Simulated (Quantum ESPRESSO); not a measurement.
# How the atoms sit in Cr₂CoO₄

Cochromite (Cr₂CoO₄) (space group Fd3̄m, No. 227), with a = 8.278 Å. This is the relaxed structure, by LDA+U in Quantum ESPRESSO.

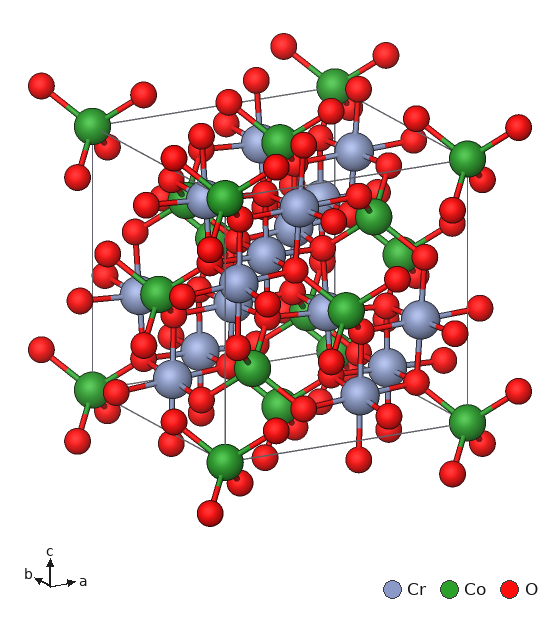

The frame is the conventional cell. Atoms beyond the cell are drawn where they complete the neighbours of those inside.

Each Cr has six O neighbours, 1.98 Å away, at the corners of an octahedron. Around each Co lie four O, at the corners of a regular tetrahedron, 1.95 Å away. The CrO₆ octahedra share edges with one another. No two CoO₄ tetrahedra have an atom in common. Each O is bound to one Co and three Cr. Taken together, the bonds run through the whole crystal in three dimensions.

The conventional cell holds 8 formula units in 567.2 Å³, which makes a density of 5.31 g/cm³.

Run time: 6.4 min on 4 MPI ranks of Arm Neoverse V2, shared host (Quantum ESPRESSO's pw.x, cell relaxation, LDA+U, spin-polarised, Cr2CoO4, 14 atoms, k-mesh 4×4×4, cutoff 612.3 eV).

[This study's Quantum ESPRESSO runs used version 7.5.]
